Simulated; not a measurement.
# How the atoms sit in BePd

BePd, cubic, space group Pm3̄m (No. 221); a = 2.773 Å. This is the relaxed structure, by LDA.

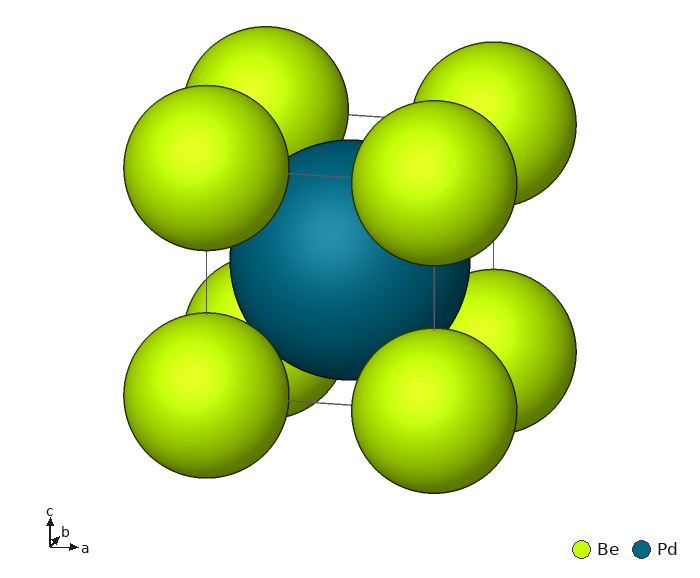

Balls are drawn so that nearest neighbours touch.

Around each Be lie eight Pd, at the corners of a regular cube, 2.40 Å away. Each Pd has eight Be and six Pd neighbours, eight at 2.40 Å and six at 2.77 Å.

With 1 formula unit in a cell of 21.3 Å³ the density is 8.99 g/cm³.

The run (cell relaxation, LDA, BePd, 2 atoms, k-mesh 16×16×16, cutoff 420 eV) took 4.1 s on 4 threads of Arm Neoverse V1, shared host.
